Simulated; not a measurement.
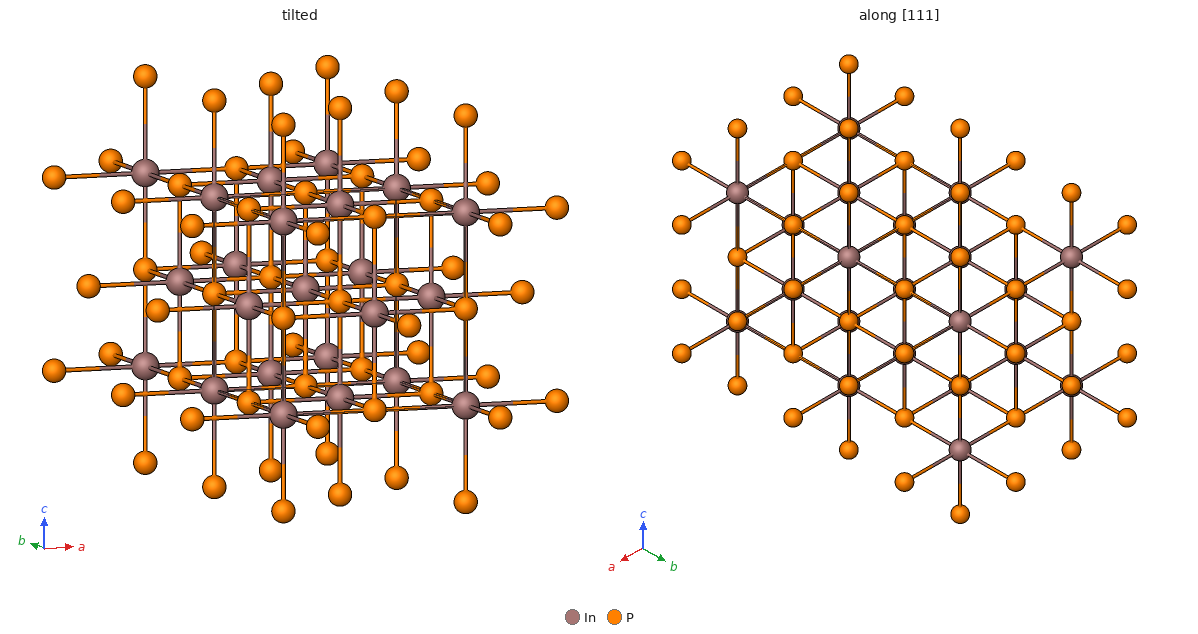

A ball-and-stick rendering, viewed slightly off an axis and along [111]. The conventional unit cell (solid box) is repeated to 1×2×1 cells. Some atoms of the next cells are drawn as well.

Its composition is InP. The atoms follow space group Fm-3m (No. 225); the Bravais lattice is face-centred cubic. Prototype: rock salt (NaCl type). There are 8 atoms in the cell: 4 In, 4 P. Each In atom has six P in an octahedral arrangement around it. The P atoms are each bonded to six In in an octahedral arrangement. The bonds build a three-dimensional framework.

The initial geometry was a structure as deposited in the Crystallography Open Database. The cell was then strained or its atoms displaced on purpose. The program was used for an electronic-structure calculation on it.

Run time: the LDA phonon run behind this took 22 s of wall time on one thread of Intel Xeon Platinum 8488C (Sapphire Rapids), with a peak memory of 0.72 GiB. The host was shared with other jobs. The program was a development build.
